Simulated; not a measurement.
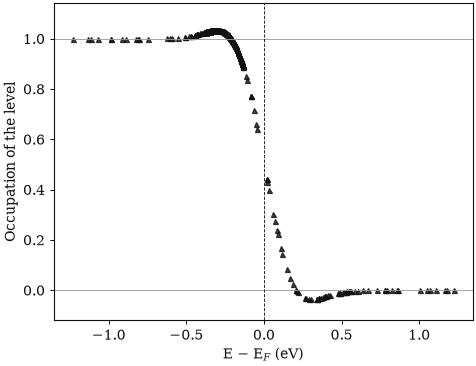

Occupations of the one-electron levels of the k mesh against their energy, from a run on Yb, space group P6_3/mmc (No. 194), 2 atoms in the cell, with the program.

Name the smearing function and its width.

Answer. Methfessel-Paxton smearing with a width of 0.25 eV. The occupations overshoot on both sides, up to 1.035 below the Fermi level and down to −0.035 above it; for the first-order scheme these extremes (±0.035) lie 1.22 widths, here 0.30 eV, from the Fermi level.

Is that width safe?

Answer. It is wide: energies, forces and moments pick up smearing errors, and small gaps get partly filled, so it should be reduced or extrapolated to zero width.

A run of the calculation behind this (2 atoms in its input) took 44 s of wall time on one thread of Arm Neoverse V2. The host was shared with other jobs. The program was a development build.
